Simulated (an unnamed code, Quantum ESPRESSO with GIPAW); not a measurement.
# 13C and 1H NMR of KHCO2, calculated

What would the 13C NMR spectrum of KHCO2 look like, and which site gives which line?

Method: DFT, PBEsol, plane-wave PAW (pslibrary 1.0.0 recipes), scalar-relativistic, GIPAW; a patched development version of the program, in Quantum ESPRESSO with GIPAW 8.0dev (patched build).

**1. Set-up**

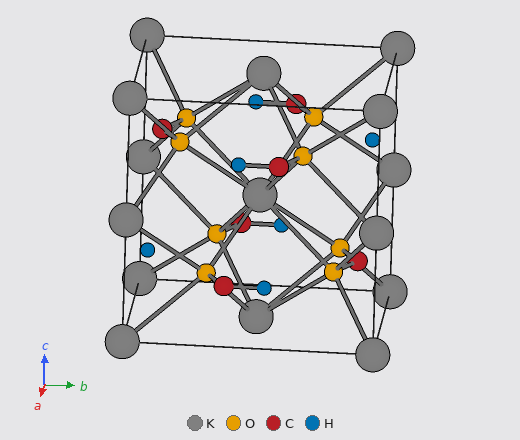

The cell as given, slightly off an axis (potassium grey, oxygen orange, carbon red, hydrogen blue). This picture shows the conventional cell, with its axes. Bonds to atoms that aren't drawn are left out. Some periodic images of atoms are drawn too.

The cell is a computed entry of the Materials Project; it need not be the form that is stable at ambient conditions.

This structure had its atoms relaxed beforehand (DFT, PBEsol, plane-wave PAW (pslibrary 1.0.0 recipes), Quantum ESPRESSO with GIPAW), starting from the database entry, since shieldings follow bond lengths closely.

**2. The SCF step**

First the ground state. The response equations take the occupied wavefunctions as exact, so conv_thr is set much tighter than for an energy. No empty states are asked for: the response is solved without them. The mesh has a spacing of 0.35 Å⁻¹ at most. The PAW files were made with ld1.x from the pslibrary 1.0.0 recipes, with GIPAW reconstruction switched on.

scf.in reads:

```
&control
  calculation = 'scf'
  prefix = 'x'
  outdir = './tmp/'
  pseudo_dir = './'
/
&system
  ibrav = 0
  nat = 10
  ntyp = 4
  ecutwfc = 55
  ecutrho = 330
  nbnd = 26
/
&electrons
  conv_thr = 1.0d-10
  mixing_beta = 0.7
  electron_maxstep = 100
/
ATOMIC_SPECIES
  K 39.098 K.pbesol-spn-kjpaw_psl.1.0.0-gipaw.UPF
  O 15.999 O.pbesol-n-kjpaw_psl.1.0.0-gipaw.UPF
  C 12.011 C.pbesol-n-kjpaw_psl.1.0.0-gipaw.UPF
  H 1.008 H.pbesol-kjpaw_psl.1.0.0-gipaw.UPF
CELL_PARAMETERS angstrom
  2.96559700 -3.47558300 0.00000000
  2.96559700 3.47558300 0.00000000
  0.00000000 0.00000000 7.05183000
ATOMIC_POSITIONS crystal
  K -0.00000000 -0.00000000 0.00000000
  K -0.00000000 -0.00000000 0.50000000
  O 0.87580821 0.50447972 0.25000000
  O 0.50447972 0.87580821 0.75000000
  O 0.12419179 0.49552028 0.75000000
  O 0.49552028 0.12419179 0.25000000
  C 0.39758433 0.60241567 0.75000000
  C 0.60241567 0.39758433 0.25000000
  H 0.55886249 0.44113751 0.75000000
  H 0.44113751 0.55886249 0.25000000
K_POINTS automatic
  4 4 3 0 0 0
```

Launch:

```console
> mpirun -np 4 pw.x -nk 4 -in scf.in > scf.out
```

The program printed:

```text
using ibrav=0 with symmetry is DISCOURAGED, use correct ibrav instead

     bravais-lattice index     =            0
     lattice parameter (alat)  =       8.6339  a.u.
     unit-cell volume          =     980.9982 (a.u.)^3
     number of atoms/cell      =           10
     number of atomic types    =            4
     number of electrons       =        52.00
     number of Kohn-Sham states=           26
     kinetic-energy cutoff     =      55.0000  Ry
     charge density cutoff     =     330.0000  Ry
     scf convergence threshold =      1.0E-10
     mixing beta               =       0.7000
     number of iterations used =            8  plain     mixing
     Exchange-correlation= SLA-PW-PSX-PSC
                           (   1   4  10   8   0   0   0)
[...]
K                 9.00    39.09800     K ( 1.00)
     O                 6.00    15.99900     O ( 1.00)
     C                 4.00    12.01100     C ( 1.00)
     H                 1.00     1.00800     H ( 1.00)

      8 Sym. Ops., with inversion, found ( 4 have fractional translation)
[...]
number of k points=    14
[...]
Dense  grid:    99225 G-vectors     FFT dimensions: (  50,  50,  80)

     Smooth grid:    54099 G-vectors     FFT dimensions: (  45,  45,  64)

     Check: negative core charge=   -0.000006

     Initial potential from superposition of free atoms

     starting charge      51.9628, renormalised to      52.0000
     Starting wfcs are   42 randomized atomic wfcs

     Self-consistent Calculation

     iteration #  1     ecut=    55.00 Ry     beta= 0.70
     Davidson diagonalization with overlap
     ethr =  1.00E-02,  avg # of iterations =  2.0

     total energy              =    -425.50062862 Ry
     estimated scf accuracy    <       1.37703479 Ry

     iteration #  2     ecut=    55.00 Ry     beta= 0.70
     Davidson diagonalization with overlap
     ethr =  2.65E-03,  avg # of iterations =  6.6

     total energy              =    -426.11191668 Ry
     estimated scf accuracy    <       1.22440376 Ry

     iteration #  3     ecut=    55.00 Ry     beta= 0.70
     Davidson diagonalization with overlap
     ethr =  2.35E-03,  avg # of iterations =  2.0

     total energy              =    -425.99664594 Ry
     estimated scf accuracy    <       0.26561340 Ry

[...]
total energy              =    -426.30287227 Ry
[...]
iteration # 31     ecut=    55.00 Ry     beta= 0.70
     Davidson diagonalization with overlap
     ethr =  6.36E-13,  avg # of iterations =  2.0

     total energy              =    -426.30287227 Ry
     estimated scf accuracy    <          1.8E-09 Ry

     iteration # 32     ecut=    55.00 Ry     beta= 0.70
     Davidson diagonalization with overlap
     ethr =  6.36E-13,  avg # of iterations =  8.4

     End of self-consistent calculation
     [one-electron energies left out]

!    total energy              =    -426.30287227 Ry
     total all-electron energy =     -3159.861030 Ry
     estimated scf accuracy    <          5.4E-11 Ry

     The total energy is the sum of the following terms:
     one-electron contribution =    -129.68492670 Ry
     hartree contribution      =      87.17890328 Ry
     xc contribution           =     -62.23333063 Ry
     ewald contribution        =    -165.26004725 Ry
     one-center paw contrib.   =    -156.30347097 Ry

     convergence has been achieved in  32 iterations
[...]
JOB DONE.
```

Elapsed: 2.4 min, on 4 MPI ranks of Intel Xeon Platinum 8259CL at 2.50GHz (Skylake/Cascade Lake), shared host; peak memory 0.86 GiB.

It converged in 32 cycles to an estimated accuracy of 5e-11 Ry, on 14 irreducible k-points.

**3. GIPAW: job nmr**

A uniform field breaks periodicity, so gipaw.x applies it as a wave of small q and takes the limit. It solves for the first-order states, builds the induced current and gets the field at each nucleus by Biot–Savart; the PAW spheres add what the smooth waves miss near the nuclei. pawproj makes the reconstruction use the PAW data sets' own projectors.

nmr.in reads:

```
&inputgipaw
  job = 'nmr'
  prefix = 'x'
  tmp_dir = './tmp/'
  restart_mode = 'from_scratch'
  verbosity = 'low'
  q_gipaw = 0.01
  spline_ps = .true.
  conv_threshold = 1.0d-11
  use_nmr_macroscopic_shape = .false.
  pawproj(1) = .true.
  pawproj(2) = .true.
  pawproj(3) = .true.
  pawproj(4) = .true.
/
```

Launch:

```console
> mpirun -np 4 gipaw.x -in nmr.in > nmr.out
```

The program printed:

```text
[banner, memory and clock lines left out]
[a note of our patched build left out]

     Parallelizing q-star over 1 images

     IMPORTANT: XC functional enforced from input :
     Exchange-correlation= PBESOL
                           (   1   4  10   8   0   0   0)
     Any further DFT definition will be discarded
     Please, verify this is what you really want

     Check: negative core charge=   -0.000006
[...]
projs nearly linearly dependent: l=0  n1,n2= 1, 2  s=  0.99583929
[...]
projs nearly linearly dependent: l=0  n1,n2= 1, 2  s=  0.99970544
[...]
alpha_pv=     55.2924 eV

     spline_ps is .false., expect some extrapolation errors

     q-space interpolation up to    66.00 Rydberg

     GIPAW job: nmr
     NMR macroscopic correction: no
[...]
Computing the magnetic susceptibility     isolve=0    ethr=  0.1000E-10
     Starting from scratch
     k-point #    1 of    14      pool #  1    cpu time:       3.2
[...]
End of magnetic susceptibility calculation

     f-sum rule (1st term):
           -51.2941          0.0000          0.0000
             0.0000        -51.2178          0.0000
             0.0000          0.0000        -51.3137

     f-sum rule (2nd term):
            -0.8627          0.0000          0.0000
             0.0000         -0.9396          0.0000
             0.0000          0.0000         -0.8418

     f-sum rule (should be   -52.1519):
           -52.1568          0.0000          0.0000
             0.0000        -52.1574          0.0000
             0.0000          0.0000        -52.1555

[... susceptibilities left out ...]
     Contributions to the NMR chemical shifts: -------------------------------

     Macroscopic shape contribution in ppm:                    0.00
             0.0000          0.0000          0.0000
             0.0000          0.0000          0.0000
             0.0000          0.0000          0.0000

     Core contribution in ppm:

     Atom  1  K   pos: (  0.000000  0.000000  0.000000)  core sigma:        1192.38
     Atom  2  K   pos: (  0.000000  0.000000  0.771728)  core sigma:        1192.38
     Atom  3  O   pos: (  0.895931 -0.282474  0.385864)  core sigma:         270.50
     Atom  4  O   pos: (  0.895931  0.282474  1.157592)  core sigma:         270.50
     Atom  5  O   pos: (  0.402249  0.282474  1.157592)  core sigma:         270.50
     Atom  6  O   pos: (  0.402249 -0.282474  0.385864)  core sigma:         270.50
     Atom  7  C   pos: (  0.649090  0.155818  1.157592)  core sigma:         199.99
     Atom  8  C   pos: (  0.649090 -0.155818  0.385864)  core sigma:         199.99
     Atom  9  H   pos: (  0.649090 -0.089555  1.157592)  core sigma:           0.00
     Atom 10  H   pos: (  0.649090  0.089555  0.385864)  core sigma:           0.00

     Bare contribution in ppm:

     Atom  1  K   pos: (  0.000000  0.000000  0.000000)  bare sigma:         123.42
[...]
Atom  2  K   pos: (  0.000000  0.000000  0.771728)  bare sigma:         123.42
[...]
Atom  3  O   pos: (  0.895931 -0.282474  0.385864)  bare sigma:         -22.12
[...]
Atom  4  O   pos: (  0.895931  0.282474  1.157592)  bare sigma:         -22.12
[...]
Atom  5  O   pos: (  0.402249  0.282474  1.157592)  bare sigma:         -22.12
[...]
Atom  6  O   pos: (  0.402249 -0.282474  0.385864)  bare sigma:         -22.12
[...]
Atom  7  C   pos: (  0.649090  0.155818  1.157592)  bare sigma:         -86.38
[...]
Atom  8  C   pos: (  0.649090 -0.155818  0.385864)  bare sigma:         -86.38
[...]
Atom  9  H   pos: (  0.649090 -0.089555  1.157592)  bare sigma:          13.37
[...]
Atom 10  H   pos: (  0.649090  0.089555  0.385864)  bare sigma:          13.37
[...]
Diamagnetic contribution in ppm:

     Atom  1  K   pos: (  0.000000  0.000000  0.000000)  dia sigma:          -3.52
[...]
Atom  2  K   pos: (  0.000000  0.000000  0.771728)  dia sigma:          -3.52
[...]
Atom  3  O   pos: (  0.895931 -0.282474  0.385864)  dia sigma:          17.50
[...]
Atom  4  O   pos: (  0.895931  0.282474  1.157592)  dia sigma:          17.50
[...]
Atom  5  O   pos: (  0.402249  0.282474  1.157592)  dia sigma:          17.50
[...]
Atom  6  O   pos: (  0.402249 -0.282474  0.385864)  dia sigma:          17.50
[...]
Atom  7  C   pos: (  0.649090  0.155818  1.157592)  dia sigma:           4.43
[...]
Atom  8  C   pos: (  0.649090 -0.155818  0.385864)  dia sigma:           4.43
[...]
Atom  9  H   pos: (  0.649090 -0.089555  1.157592)  dia sigma:           1.08
[...]
Atom 10  H   pos: (  0.649090  0.089555  0.385864)  dia sigma:           1.08
[...]
Paramagnetic contribution in ppm:

     Atom  1  K   pos: (  0.000000  0.000000  0.000000)  para sigma:        -216.75
[...]
Atom  2  K   pos: (  0.000000  0.000000  0.771728)  para sigma:        -216.75
[...]
Atom  3  O   pos: (  0.895931 -0.282474  0.385864)  para sigma:        -108.88
[...]
Atom  4  O   pos: (  0.895931  0.282474  1.157592)  para sigma:        -108.88
[...]
Atom  5  O   pos: (  0.402249  0.282474  1.157592)  para sigma:        -108.88
[...]
Atom  6  O   pos: (  0.402249 -0.282474  0.385864)  para sigma:        -108.88
[...]
Atom  7  C   pos: (  0.649090  0.155818  1.157592)  para sigma:         -99.85
[...]
Atom  8  C   pos: (  0.649090 -0.155818  0.385864)  para sigma:         -99.85
[...]
Atom  9  H   pos: (  0.649090 -0.089555  1.157592)  para sigma:           0.00
[...]
Atom 10  H   pos: (  0.649090  0.089555  0.385864)  para sigma:           0.00
[...]
Paramagnetic US occ-occ contribution in ppm:

     Atom  1  K   pos: (  0.000000  0.000000  0.000000)  para_oo sigma:          -0.23
[...]
Atom  2  K   pos: (  0.000000  0.000000  0.771728)  para_oo sigma:          -0.23
[...]
Atom  3  O   pos: (  0.895931 -0.282474  0.385864)  para_oo sigma:          -1.58
[...]
Atom  4  O   pos: (  0.895931  0.282474  1.157592)  para_oo sigma:          -1.58
[...]
Atom  5  O   pos: (  0.402249  0.282474  1.157592)  para_oo sigma:          -1.58
[...]
Atom  6  O   pos: (  0.402249 -0.282474  0.385864)  para_oo sigma:          -1.58
[...]
Atom  7  C   pos: (  0.649090  0.155818  1.157592)  para_oo sigma:          -0.49
[...]
Atom  8  C   pos: (  0.649090 -0.155818  0.385864)  para_oo sigma:          -0.49
[...]
Atom  9  H   pos: (  0.649090 -0.089555  1.157592)  para_oo sigma:           0.00
[...]
Atom 10  H   pos: (  0.649090  0.089555  0.385864)  para_oo sigma:           0.00
[...]
Paramagnetic US L_R Q_R contribution in ppm:

     Atom  1  K   pos: (  0.000000  0.000000  0.000000)  para_lq sigma:         106.49
[...]
Atom  2  K   pos: (  0.000000  0.000000  0.771728)  para_lq sigma:         106.49
[...]
Atom  3  O   pos: (  0.895931 -0.282474  0.385864)  para_lq sigma:        -221.76
[...]
Atom  4  O   pos: (  0.895931  0.282474  1.157592)  para_lq sigma:        -221.76
[...]
Atom  5  O   pos: (  0.402249  0.282474  1.157592)  para_lq sigma:        -221.76
[...]
Atom  6  O   pos: (  0.402249 -0.282474  0.385864)  para_lq sigma:        -221.76
[...]
Atom  7  C   pos: (  0.649090  0.155818  1.157592)  para_lq sigma:         -29.25
[...]
Atom  8  C   pos: (  0.649090 -0.155818  0.385864)  para_lq sigma:         -29.25
[...]
Atom  9  H   pos: (  0.649090 -0.089555  1.157592)  para_lq sigma:           0.00
[...]
Atom 10  H   pos: (  0.649090  0.089555  0.385864)  para_lq sigma:           0.00
[...]
Total NMR chemical shifts in ppm: ---------------------------------------
     (adopting the Simpson convention for anisotropy and asymmetry)-----------

     Atom  1  K   pos: (  0.000000  0.000000  0.000000)  Total sigma:        1201.80
          1196.1527          0.0000         -0.0000
            -0.0000       1195.6602        -20.8634
            -0.0000          7.6887       1213.5809

     K       1    anisotropy:     20.92    eta:    0.1903
[...]
Atom  2  K   pos: (  0.000000  0.000000  0.771728)  Total sigma:        1201.80
[... its tensor is left out ...]
     Atom  3  O   pos: (  0.895931 -0.282474  0.385864)  Total sigma:         -66.34
          -256.2592        -98.0305         -0.0000
           -49.7863       -138.0211          0.0000
            -0.0000          0.0000        195.2694

     O       3    anisotropy:    392.41    eta:    0.7236
[...]
Atom  4  O   pos: (  0.895931  0.282474  1.157592)  Total sigma:         -66.34
[... its tensor is left out ...]
     Atom  5  O   pos: (  0.402249  0.282474  1.157592)  Total sigma:         -66.34
[... its tensor is left out ...]
     Atom  6  O   pos: (  0.402249 -0.282474  0.385864)  Total sigma:         -66.34
[... its tensor is left out ...]
     Atom  7  C   pos: (  0.649090  0.155818  1.157592)  Total sigma:         -11.55
            -6.0512         -0.0000         -0.0000
            -0.0000        -89.2189          0.0000
            -0.0000          0.0000         60.6070

     C       7    anisotropy:   -116.50    eta:    0.8583
[...]
Atom  8  C   pos: (  0.649090 -0.155818  0.385864)  Total sigma:         -11.55
[... its tensor is left out ...]
     Atom  9  H   pos: (  0.649090 -0.089555  1.157592)  Total sigma:          14.45
            16.1911          0.0000          0.0000
             0.0000         18.4645          0.0000
             0.0000          0.0000          8.7086

     H       9    anisotropy:     -8.62    eta:    0.3956
[...]
Atom 10  H   pos: (  0.649090  0.089555  0.385864)  Total sigma:          14.45
[... its tensor is left out ...]
```

The job ended after 10 min (4 MPI ranks; peak memory 0.55 GiB; 41 min of CPU time).

The f-sum rule is met to 0.0055 of 52.2 (0.01 %). Converged shieldings require that this miss be small, but a small miss does not prove them.

From the symmetric part of each tensor, with principal values σ11 ≤ σ22 ≤ σ33: σ_iso is their mean, the span is σ33 − σ11 and the skew 3(σ_iso − σ22)/span. (gipaw.x prints an anisotropy in another convention.)

```csv
site,atom no.,atoms in cell,σ_iso (ppm),span (ppm),skew
K,1,2,1201.8,22.2,0.76
O,3,4,-66.3,487.1,0.22
C,7,2,-11.6,149.8,-0.11
H,9,2,14.45,9.76,-0.53
```

The macroscopic shape term is switched off. For a spherical sample the valence susceptibility of this run would add about 7 ppm to every site, a rough estimate, since the susceptibility converges slowly and lacks part of the PAW terms. Differences within the crystal don't depend on it, but shieldings of different compounds can't be compared to better than a few ppm without it.

In this run the largest span is that of O (site symmetry m), with principal values -291.8, -102.5 and 195.3 ppm. On H the most shielded direction lies along its short bond to C.

How the isotropic values are made up (ppm). The core part is that of the free atom's core; bare is the current of the smooth valence states; the last two are what the PAW spheres add to the diamagnetic and the paramagnetic current:

```csv
site,core,bare,"reconstruction, dia","reconstruction, para"
K,1192.4,123.4,-3.5,-110.5
O,270.5,-22.1,17.5,-332.2
C,200.0,-86.4,4.4,-129.6
H,0.0,13.4,1.1,0.0
```

[end of part 1 of 2]

[Banner, clock, file and message-heading lines were taken out of the pw.x and gipaw.x logs.]

[Logs are printed without paths, hosts, clocks, repeated set-up lines and the standing remarks that a program may print on its own settings, such as how far it seeks lower states.]

[Hosts, paths, dates, database ids (printed as entryN), source tags and the programs' standing remarks are cut or masked in the printed files.]

[Where no reference line passes its bar on scatter, no shift is given, so a measured shift of this compound may stand uncompared.]
